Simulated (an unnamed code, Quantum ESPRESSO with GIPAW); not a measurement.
# Solid-state NMR of AlO(OH) by GIPAW, part 2 of 2

The task is to compute NMR shifts of AlO(OH) site by site and to simulate its spectra.

Quantum ESPRESSO with GIPAW; PBEsol.

So far. Step 3 (GIPAW: job nmr): In this run the largest span is that of Al(2) (site symmetry 1), with principal values 450.4, 471.9 and 576.7 ppm.

### Step 4. Field gradients

Level of this step: DFT, PBEsol, plane-wave PAW, default files, scalar-relativistic, field gradients (unnamed code).

2H, 27Al and 17O have a quadrupole moment, which couples to the field gradient and broadens the lines. The gradient is a property of the ground-state density and needs no response; it is taken from a second code that counts the whole PAW charge. C_Q = eQV_zz/h, with Q = 0.00285783 barn for 2H, 0.1466 barn for 27Al, -0.02558 barn for 17O.

This step: DFT, PBEsol, plane-wave PAW, default files (PAW set soft_2), scalar-relativistic, field gradients (unnamed code), on the same atoms.

input.yaml

```yaml
crystal:
  lattice:
    - [2.962709, 0.0, 0.0]
    - [0.023778, 3.738134, 0.0]
    - [1.373221, 1.143172, 6.564754]
  atoms:
    - { symbol: Al, position: [0.6990438435, 0.2024531884, 0.6359826855] }
    - { symbol: Al, position: [0.3724795324, 0.7961576823, 0.3290937999] }
    - { symbol: O, position: [0.1031041556, 0.1469246516, 0.8168505104] }
    - { symbol: O, position: [0.9329010436, 0.8474053105, 0.192570193] }
    - { symbol: O, position: [0.2742302288, 0.2659249853, 0.4414186708] }
    - { symbol: O, position: [0.6174091049, 0.7070340963, 0.6204960332] }
    - { symbol: H, position: [0.0292202162, 0.0407145857, 0.9712844974] }
    - { symbol: H, position: [0.334755875, 0.6750415, 0.7314886098] }
kpoints:
  mp_grid: { grid: [6, 5, 3] }
scf:
  occupations: { method: fixed }
hamiltonian:
  xc: pbesol
output:
  forces: false
  stress: false
  efg:
    quadrupole_moments_barn: { Al: 0.1466, O: -0.02558, H: 0.00285783 }
```

The run is started by

```sh
$ dft run input.yaml --threads 4 --pin off --max-ram 8192MiB --backend cpu --events-out ev --progress --plain --runs-dir out
```

The program printed:

```text
[... set-up, SCF cycles and energies left out ...]
--- PAW observables at the nuclei: V_zz in 10²¹ V/m², potentials from the cell's mean, atoms counted from 1 ---
  atom   1  Al V_zz =    -1.106130   η = 0.4987   by run symmetry: allowed   C_q = -3.9210 MHz
  atom   2  Al V_zz =    -4.985102   η = 0.2015   by run symmetry: allowed   C_q = -17.6710 MHz
  atom   3  O  V_zz =    +7.143801   η = 0.9783   by run symmetry: allowed   C_q = -4.4186 MHz
  atom   4  O  V_zz =    -5.476590   η = 0.0896   by run symmetry: allowed   C_q = +3.3874 MHz
  atom   5  O  V_zz =    -3.653468   η = 0.7668   by run symmetry: allowed   C_q = +2.2597 MHz
  atom   6  O  V_zz =    +9.247980   η = 0.4890   by run symmetry: allowed   C_q = -5.7201 MHz
  atom   7  H  V_zz =    +1.950853   η = 0.1223   by run symmetry: allowed   C_q = +0.1348 MHz
  atom   8  H  V_zz =    +3.130512   η = 0.0462   by run symmetry: allowed   C_q = +0.2163 MHz
[the lines on potentials at the nuclei are left out]
```

The job ended after 1.8 s (4 threads of Arm Neoverse V2, shared host; peak memory 0.39 GiB).

The same from gipaw.x, job efg, which warns that it leaves out the neighbours' augmentation charge. V_zz in 10²¹ V/m²:

| site | unnamed code | gipaw.x | η_Q, first | η_Q, second |
| --- | --- | --- | --- | --- |
| Al(1) | -1.106 | -0.849 | 0.50 | 0.28 |
| Al(2) | -4.985 | -4.891 | 0.20 | 0.10 |
| O(1) | 7.144 | 6.935 | 0.98 | 0.99 |
| O(2) | -5.477 | -5.381 | 0.09 | 0.02 |
| O(3) | -3.653 | -3.663 | 0.77 | 0.76 |
| O(4) | 9.248 | 9.164 | 0.49 | 0.47 |
| H(1) | 1.951 | 3.098 | 0.12 | 0.08 |
| H(2) | 3.131 | 4.023 | 0.05 | 0.08 |

Among gradients over 0.05 the ratio is farthest from one on H(1), by 59 %; the first column is used below.

Among nuclei of half-integer spin the second-order effect is largest for 27Al on Al(2) (spin 5/2, C_Q -17.67 MHz): at 9.4 T it moves the centre of gravity of the MAS line by -174 ppm from δ_iso, and by a quarter of that at twice the field, by δ_Q = −(3/40)(C_Q/ν0)²(1 + η²/3)[I(I+1) − 3/4]/[I²(2I−1)²] × 10⁶ ppm with ν0 = 104.4 MHz.

### Step 5. NMR parameters by site

Spectra are read against a reference compound, and shifts rise as shieldings fall. A slope other than one corrects for the functional's tendency to overstate or understate differences of shielding. For ¹H and ⁷Li, with little paramagnetic shielding, slope and scatter come mostly from geometry, vibration and the shape term.

To turn shieldings into shifts, lines fitted to measured solids are used. 1H: δ = (29.71 − σ) / 1.204, zero at TMS, fitted to 11 measured values, from Ca(BH4)2, Ca(OH)2, CsH2PO4, LiBH4, LiH, MgH2, NaH, NaOH and NH4H2PO4, with a scatter of 0.61 ppm r.m.s., with σ taken with the shape term of a sphere (8.1 ppm here). Kinds of site that fitted badly were split off after the misses were seen, so the scatter is that of the points kept.

Covalently bonded atoms count as neighbours within 1.18 times the sum of their radii. Otherwise a cation's neighbours lie within 1.2 times its shortest bond (1.3 for large cations, each anion's radius taken off where they differ), and an anion's are the cations that count it.

| site | atom no. | atoms in cell | surroundings | bonds (Å) | δ_iso (ppm) | C_Q (MHz) | η_Q |
| --- | --- | --- | --- | --- | --- | --- | --- |
| Al(1) | 1 | 1 | AlO6 | 1.87 to 1.99 | - | -3.92 | 0.50 |
| Al(2) | 2 | 1 | AlO4 | 1.73 to 2.03 | - | -17.67 | 0.20 |
| O(1) | 3 | 1 | hydroxyl; 3 neighbours | 1.04 to 1.93 | - | -4.42 | 0.98 |
| O(2) | 4 | 1 | bridging Al-O-Al, 118° | 1.73 to 1.74 | - | 3.39 | 0.09 |
| O(3) | 5 | 1 | bridging Al-O-Al, 136°; 4 neighbours | 1.92 to 2.03 | - | 2.26 | 0.77 |
| O(4) | 6 | 1 | hydroxyl; 3 neighbours | 1.00 to 1.89 | - | -5.72 | 0.49 |
| H(1) | 7 | 1 | bound to O, H bond to O at 1.53 Å | 1.038 | 10.19 | 0.135 | 0.12 |
| H(2) | 8 | 1 | bound to O | 1.001 | 6.16 | 0.216 | 0.05 |

By surroundings the Al shieldings are 4-coordinate: 499.7; 6-coordinate: 535.7 ppm. By surroundings the O shieldings are bridging Al-O-Al: 145.5 to 198.5; hydroxyl: 163.8 to 186.4 ppm. The 2 H sites spread over 4.85 ppm in shielding, from H(1) (least shielded) to H(2).

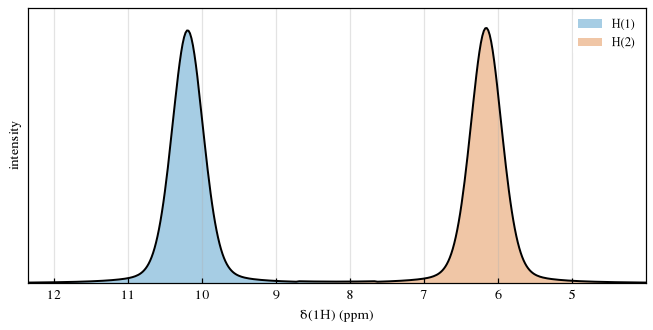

Simulated spectrum: 1H MAS at 40 kHz, 11.7 T (498.2 MHz), lines broadened by 0.5 ppm; rigid lattice, with dipolar and J couplings left out. Lines over 1.5 % of the strongest (ppm: area): 10.19: 0.99, 6.16: 1.00.

At this broadening the 2 isotropic lines are resolved; in a real sample the residual dipolar coupling among these abundant spins may hide that.

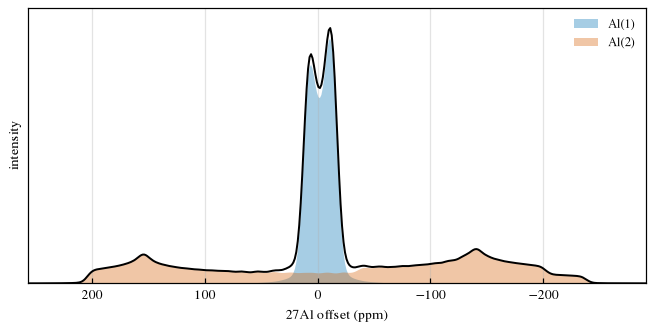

Simulated spectrum: 27Al static powder, 16.4 T (182.1 MHz), central transition to second order, lines broadened by 8.8 ppm; the axis counts ppm from the isotropic position of Al(1), as −Δσ; rigid lattice, with dipolar and J couplings and satellite transitions left out. Most prominent maxima (ppm: height): 6: 0.90, -11: 1.00.

### Step 6. Results

```
1H shift                          : 10.19, 6.16 ppm
2H size of C_Q                    : 0.135, 0.216 MHz
27Al shielding without shape term : 499.7, 535.7 ppm
27Al size of C_Q                  : 17.67, 3.92 MHz
17O shielding without shape term  : 145.5, 163.8, 186.4, 198.5 ppm
17O size of C_Q                   : 2.26, 5.72, 4.42, 3.39 MHz
```

In words: 1H has 2 sites, in the ratio 1:1: H(1) (bound to O, H bond to O at 1.53 Å) at a shift of 10.19 and H(2) (bound to O) at a shift of 6.16 ppm. No sound run at another cutoff or mesh is at hand, so convergence rests on the f-sum rule and on experience with these files. Hydrogen's values are less sure: spans of ¹H carry errors of some ppm on PAW files, the bulk susceptibility matters on its narrow scale, and it is treated as a fixed classical nucleus at 0 K. In PBE checks against another PAW code, field gradients made this way came out 2 to 6 % larger on O (three silicas and corundum) and 10 % smaller on Al (corundum alone). This build of gipaw.x prints that it is not audited and that its numbers are no references by themselves. It also reports spline_ps as false although the input sets it; why was not traced.

[Banner, clock, file and message-heading lines were taken out of the pw.x and gipaw.x logs.]

[Logs are printed without paths, hosts, clocks, repeated set-up lines and the standing remarks that a program may print on its own settings, such as how far it seeks lower states.]

[Hosts, paths, dates, database ids (printed as entryN), source tags and the programs' standing remarks are cut or masked in the printed files.]

[Where no reference line passes its bar on scatter, no shift is given, so a measured shift of this compound may stand uncompared.]

[This study's Quantum ESPRESSO runs used a patched development version (8.0dev).]
